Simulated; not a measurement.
Single-point calculation, with input and output: Cu3Sn

The run: single-point calculation of Cu3Sn (P6₃/mmc, 8 atoms in the cell). Method and program: DFT r2SCAN, scalar-relativistic, plane waves, PAW, no spin polarisation.

The structure derives from a Materials Project entry. Figures and captions count atoms from 1; the log counts them from 0 in places.

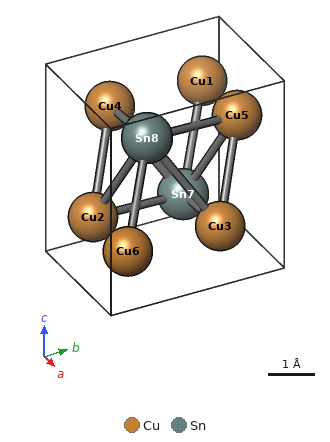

Fig. 1: The structure (ball-and-stick view of the cell of the calculation, seen slightly off an axis; atoms are numbered from 1 in the order of the input).

Input file
```yaml
crystal:
  lattice:
    - [5.4820730922, 0.0, 0.0]
    - [-2.7410365461, 4.7476145632, 0.0]
    - [0.0, 0.0, 4.3135842804]
  atoms:
    - { symbol: Cu, position: [0.1558705857, 0.8441294143, 0.75] }
    - { symbol: Cu, position: [0.3117411714, 0.1558705857, 0.25] }
    - { symbol: Cu, position: [0.8441294143, 0.6882588286, 0.25] }
    - { symbol: Cu, position: [0.1558705857, 0.3117411714, 0.75] }
    - { symbol: Cu, position: [0.6882588286, 0.8441294143, 0.75] }
    - { symbol: Cu, position: [0.8441294143, 0.1558705857, 0.25] }
    - { symbol: Sn, position: [0.3333333333, 0.6666666667, 0.25] }
    - { symbol: Sn, position: [0.6666666667, 0.3333333333, 0.75] }
basis:
  ecutwfc: 500
kpoints:
  mp_grid: { grid: [6, 6, 8] }
hamiltonian:
  xc: r2scan
scf:
  occupations: { method: gaussian, width: 0.15 }
output:
  forces: true
  stress: true
  eigenvalues: true
```

Machine: 2 threads of Intel Xeon @ 2.50GHz (Skylake/Cascade Lake), 189 GiB of memory available, shared host.

Command:
```bash
dft run input.yaml --threads 2 --pin off --max-ram 5120MiB --backend cpu --events-out ev --progress --plain --runs-dir out
```

Log
```
Engine: dft, x86_64-unknown-linux-gnu
Pseudopotentials: kind: paw
Pseudopotential: Cu, paw, valence charge 19, recommended cutoff 500 eV (meta_gga), Cu.paw
Pseudopotential: Sn, paw, valence charge 14, recommended cutoff 500 eV (meta_gga), Sn.paw
Functional definition: r2SCAN
  parameter k0 = 0.174
  parameter k1 = 0.065
  parameter a1 = 4.9479
  exchange = r2scan_x(k0 = k0, k1 = k1, a1 = a1)
  correlation = r2scan_c
Crystal: 8 atoms, lattice volume = 112.269 Å³
Basis set: ecut = 500 eV, 2859 PW (Γ), exchange–correlation on 160×160×128 points (64 copies of the dense FFT grid, shifted against one another)
Bands: 86, of which v1, the nominal top of the filled ones, is band 71 counted from 1 (70 counted from 0)
Symmetry: 24 space group operations
Space group: P63/mmc (ITA 194), of the structure as read, at distance tolerance 4.8e-5 Å
k-points: 35 of 288
Non-local potential: Cu, projectors of the file, l = 0: 3, l = 1: 2, l = 2: 3, l = 3: 1
Non-local potential: Sn, projectors of the file, l = 0: 2, l = 1: 2, l = 2: 2, l = 3: 2
PAW form: soft (Blöchl's): semilocal exchange-correlation on the pseudo side does not see the compensation charge
PAW frozen core: Cu, regenerated for the run's functional (the file was generated under x = pbe(κ = 0.804, μ = 0.2195149727645171), c = pbe(β = 0.06672455060314922))
PAW frozen core: Sn, regenerated for the run's functional (the file was generated under x = pbe(κ = 0.804, μ = 0.2195149727645171), c = pbe(β = 0.06672455060314922))
PAW one-centre angular grid: Cu, 590 points (default); XC on 160 Gauss nodes
PAW one-centre angular grid: Sn, 590 points (default); XC on 249 of its mesh's 2787 points in the sphere
Initial density: superposition of atomic densities (neutral atoms: chi_scale 0, normalization atom), corrected by the library's trained network
Initial wavefunctions: pseudopotential atomic-orbital guess
Functional: x = r2scan, c = r2scan; τ floored in thin density (d = 2e-4 eV/Å³)
SCF iter   1: F=—  HF=-51864.624748 eV  |F-HF|=—  |Δ(HF+E_count)|=         —  Δρ=3.57e-2  dr2=8.53e-1  dr2_τ=7.44e-3  ethr=1.77e-3  ⟨swp⟩=5.1  Hψ=10642  notcnv=0  defer=54
preconditioner: auto → Kerker (q_TF=auto, 2.837 Å⁻¹)  [metal: Δε(μ)=0.032 eV  Ē_g=13.902 eV  σ=0.150 eV  W_gap=0.12  n_scr=44 (ndim 8)  ℏωp=34.0 eV  f_vac=0.000  D(μ)=1.93/eV (n_scr^D=8)]
SCF iter   2: F=—  HF=-51864.565799 eV  |F-HF|=—  |Δ(HF+E_count)|=   5.89e-2  Δρ=1.31e-2  dr2=7.60e-2  dr2_τ=7.34e-3  ethr=6.01e-4  ⟨swp⟩=2.0  Hψ=4890  notcnv=0  defer=271
SCF iter   3: F=—  HF=-51864.504689 eV  |F-HF|=—  |Δ(HF+E_count)|=   6.11e-2  Δρ=7.60e-3  dr2=5.19e-2  dr2_τ=2.70e-4  ethr=5.35e-5  ⟨swp⟩=2.0  Hψ=5478  notcnv=0  defer=271
SCF iter   4: F=—  HF=-51864.492161 eV  |F-HF|=—  |Δ(HF+E_count)|=   1.25e-2  Δρ=1.10e-3  dr2=1.54e-3  dr2_τ=3.56e-5  ethr=3.65e-5  ⟨swp⟩=1.1  Hψ=3420  notcnv=0  defer=271
SCF iter   5: F=—  HF=-51864.493431 eV  |F-HF|=—  |Δ(HF+E_count)|=   1.27e-3  Δρ=3.79e-4  dr2=2.43e-4  dr2_τ=4.07e-6  ethr=1.08e-6  ⟨swp⟩=2.0  Hψ=4308  notcnv=0  defer=271
SCF iter   6: F=—  HF=-51864.493496 eV  |F-HF|=—  |Δ(HF+E_count)|=   6.41e-5  Δρ=1.67e-4  dr2=4.72e-5  dr2_τ=2.67e-7  ethr=1.71e-7  ⟨swp⟩=2.0  Hψ=4033  notcnv=0  defer=271
SCF iter   7: F=—  HF=-51864.493495 eV  |F-HF|=—  |Δ(HF+E_count)|=   1.03e-6  Δρ=6.87e-5  dr2=5.04e-6  dr2_τ=4.96e-8  ethr=3.32e-8  ⟨swp⟩=2.0  Hψ=4036  notcnv=0  defer=271
SCF iter   8: F=—  HF=-51864.493496 eV  |F-HF|=—  |Δ(HF+E_count)|=   1.50e-6  Δρ=1.36e-5  dr2=2.29e-7  dr2_τ=2.79e-9  ethr=3.55e-9  ⟨swp⟩=2.0  Hψ=4385  notcnv=0  defer=271
SCF iter   9: F=-51864.493496 eV  HF=-51864.493496 eV  |F-HF|=1.06e-8  |Δ(HF+E_count)|=   2.49e-7  Δρ=5.12e-6  dr2=3.10e-8  dr2_τ=2.35e-10  ethr=7.04e-11  ⟨swp⟩=10.1  Hψ=13619  notcnv=0
SCF 1 converged in 9 iterations: F = -51864.493496 eV  dr2 = 3.10e-8
  greatest PAW one-centre occupation: 1.000 electrons in one spin orbital (limit 2), on the Cu atom at site 5 (counted from 0), in its partial waves of l = 0
```

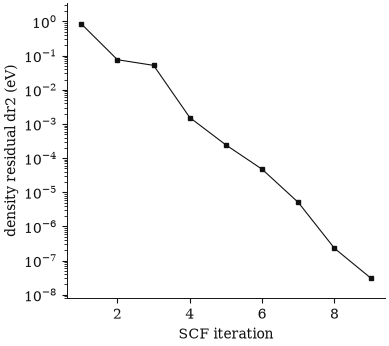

Fig. 2: Convergence of the self-consistent field: density residual dr2 against the SCF iteration. The residual falls at every step.

```
SCF converged after 9 iterations
Free energy (F): -51864.493496 eV
Harris-Foulkes:  -51864.493496 eV  (|F-HF|=1.06e-8)
Internal energy: -51864.471304 eV  (E = F + TS)
E sigma→0 (E₀):  -51864.482400 eV
Entropy (-TS):   -0.022193 eV (-2.774 meV/atom)
Fermi energy:    16.424785 eV
--- Per-component energies (eV) ---
  E_band       = -2426.657128
  E_kinetic    = 2176.648706
  E_local      = -27733.655050  (includes V_loc(G=0)·N_el)
  E_nonlocal   = 2325.334916
  E_hartree    = 12704.071701
  E_xc         = -1250.081444
  E_vxc        = -954.881147  (∫ρ·V_xc dr)
  E_paw        = -18410.241827  (= ΣΔE_a)
  E_vpaw       = -3715.161517  (= ΣTr[D̂ρ^β])
  E_aug_tail   = 0.000826  (compensation charges beyond the density's cutoff)
  E_vtau       = 66.893031  (kinetic-family band-sum trace: ∫τ·v_τ [+ j·A + Jᵃ·Aᵃ] dr)
  E_ewald      = -21676.213122
  E_core_change = -0.336008  (= ΣΔE_core)
  E_smearing   = -0.022193  (= −TS)
  E_closure    = -0.000000  (closes the sum)
  Σ components = -51864.493496   (vs F -51864.493496, Δ=0.00e0)
--- Forces (eV/Å), atoms counted from 1 ---
  atom   1  Cu     0.00050911    -0.00029393     0.00000000
  atom   2  Cu     0.00050911     0.00029393     0.00000000
  atom   3  Cu     0.00000000    -0.00058787     0.00000000
  atom   4  Cu    -0.00000000     0.00058787     0.00000000
  atom   5  Cu    -0.00050911    -0.00029393     0.00000000
  atom   6  Cu    -0.00050911     0.00029393     0.00000000
  atom   7  Sn    -0.00000000     0.00000000     0.00000000
  atom   8  Sn     0.00000000    -0.00000000     0.00000000
  max |Σ_I F_I| component: 6.98e-18 eV/Å
--- Stress (GPa, compression-positive) ---
        0.015370      -0.000000       0.000000
        0.000000       0.015370       0.000000
        0.000000       0.000000      -0.034523
  P = ⅓ Tr σ = -0.0013 GPa (-0.013 kbar)
--- Band table (eV; the first three rows and the last of 35) ---
  k-point 0: bands = ["-100.5165", "-100.5111", "-100.5111", "-100.5098", "-100.5078", "-100.5078", "-56.3741", "-56.3731", "-56.3731", "-56.3658", "-56.3658", "-56.3608", "-56.3552", "-56.3552", "-56.3482", "-56.3417", "-56.3366", "-56.3267", "-56.3267", "-56.3164", "-56.3031", "-56.3031", "-56.3002", "-56.3002", "-6.0352", "-6.0216", "-6.0216", "-6.0149", "-6.0149", "-6.0087", "-6.0087", "-6.0012", "-5.9748", "-5.9748", "4.3556", "8.3652", "11.0859", "11.0859", "11.3277", "11.3277", "11.3813", "11.3964", "11.6517", "11.9612", "11.9612", "12.2638", "12.2638", "12.4904", "12.6413", "12.6879", "12.8280", "12.8280", "12.9367", "12.9367", "13.2208", "13.3714", "13.3714", "13.4594", "13.4594", "13.4704", "13.4704", "13.5778", "13.5778", "13.9069", "14.0124", "14.0562", "14.0878", "14.5209", "14.5417", "14.5417", "15.3621", "15.3621", "17.3622", "19.5357", "21.1218", "21.1218", "21.7992", "21.7992", "22.2398", "22.3061", "23.8795", "23.8795", "23.9299", "24.1518", "24.1518", "25.4294"]
  k-point 1: bands = ["-100.5162", "-100.5109", "-100.5109", "-100.5101", "-100.5079", "-100.5079", "-56.3749", "-56.3749", "-56.3725", "-56.3672", "-56.3672", "-56.3601", "-56.3520", "-56.3520", "-56.3484", "-56.3424", "-56.3365", "-56.3267", "-56.3267", "-56.3180", "-56.3030", "-56.3030", "-56.3003", "-56.3003", "-6.0312", "-6.0278", "-6.0278", "-6.0176", "-6.0176", "-6.0016", "-6.0016", "-5.9997", "-5.9742", "-5.9742", "4.4889", "8.2926", "11.1735", "11.1735", "11.2591", "11.3041", "11.3611", "11.3611", "11.5490", "11.9925", "11.9925", "12.2666", "12.2666", "12.3706", "12.6861", "12.8830", "12.9179", "12.9179", "12.9181", "12.9181", "12.9971", "13.3546", "13.3546", "13.3623", "13.3623", "13.5549", "13.5549", "13.5658", "13.5658", "13.9107", "13.9903", "14.0085", "14.0704", "14.4746", "14.4746", "14.5386", "15.3301", "15.3301", "18.2772", "18.6060", "20.3777", "20.3777", "20.8523", "20.8523", "21.0716", "23.5777", "24.7232", "24.7232", "25.3431", "25.3784", "25.3784", "25.8032"]
  k-point 2: bands = ["-100.5155", "-100.5108", "-100.5106", "-100.5106", "-100.5082", "-100.5082", "-56.3776", "-56.3776", "-56.3706", "-56.3706", "-56.3678", "-56.3580", "-56.3491", "-56.3454", "-56.3454", "-56.3445", "-56.3361", "-56.3270", "-56.3270", "-56.3223", "-56.3028", "-56.3028", "-56.3006", "-56.3006", "-6.0353", "-6.0353", "-6.0243", "-6.0243", "-6.0209", "-5.9967", "-5.9914", "-5.9914", "-5.9735", "-5.9735", "4.8836", "7.9682", "10.7477", "10.9689", "11.3972", "11.3972", "11.4515", "11.4515", "11.7408", "12.0802", "12.0802", "12.2835", "12.2835", "12.3203", "12.6005", "12.8166", "12.8657", "12.8657", "13.0838", "13.0838", "13.3059", "13.3059", "13.3481", "13.3570", "13.3570", "13.5631", "13.5631", "13.6137", "13.6137", "13.8080", "13.9234", "13.9974", "14.1151", "14.2750", "14.2750", "14.5596", "15.2020", "15.2020", "17.3660", "19.1270", "19.2782", "19.2782", "19.5922", "19.5922", "20.7529", "25.7678", "25.7678", "25.8676", "26.6159", "27.2835", "27.2835", "27.4403"]
  k-point 34: bands = ["-100.5127", "-100.5127", "-100.5099", "-100.5099", "-100.5094", "-100.5094", "-56.3768", "-56.3768", "-56.3751", "-56.3751", "-56.3545", "-56.3545", "-56.3518", "-56.3518", "-56.3333", "-56.3333", "-56.3322", "-56.3322", "-56.3280", "-56.3280", "-56.3086", "-56.3086", "-56.3027", "-56.3027", "-6.0199", "-6.0199", "-6.0087", "-6.0087", "-6.0052", "-6.0052", "-5.9912", "-5.9912", "-5.9904", "-5.9904", "7.3814", "7.3814", "9.4438", "9.4438", "10.1439", "10.1439", "11.6765", "11.6765", "12.1190", "12.1190", "12.1472", "12.1472", "12.3762", "12.3762", "12.4701", "12.4701", "12.6485", "12.6485", "12.9148", "12.9148", "13.0049", "13.0049", "13.4090", "13.4090", "13.4244", "13.4244", "13.6030", "13.6030", "13.6194", "13.6194", "13.7343", "13.7343", "13.9292", "13.9292", "14.0821", "14.0821", "17.1840", "17.1840", "18.8846", "18.8846", "19.2238", "19.2238", "24.1485", "24.1485", "24.5258", "24.5258", "24.8862", "24.8862", "25.7143", "25.7143", "26.2820", "26.2820"]
```

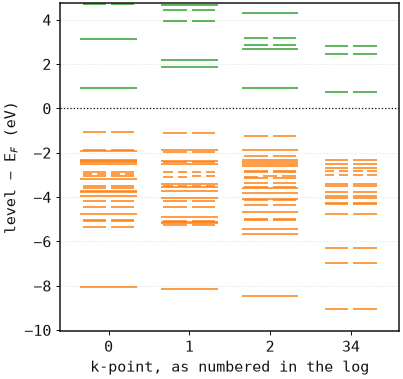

Fig. 3: Kohn–Sham levels near the Fermi level (dotted) at the few k-points that the log prints; levels within 0.02 eV of each other stand side by side. The system is metallic on the full mesh.

Results in brief

| quantity | value |
| --- | --- |
| outcome | converged |
| space group (tolerance 0.01 Å) | P6₃/mmc (194) |
| electrons treated | 142 |
| free energy | −51864.4935 eV |
| Fermi energy | 16.425 eV |
| gap on the k-point mesh | none (metallic) |
| pressure | 0.00 GPa |
| largest force (length of the vector) | 0.001 eV/Å |
| wall time | 43 s (CPU time 77 s) |
| peak memory | 0.84 GiB |
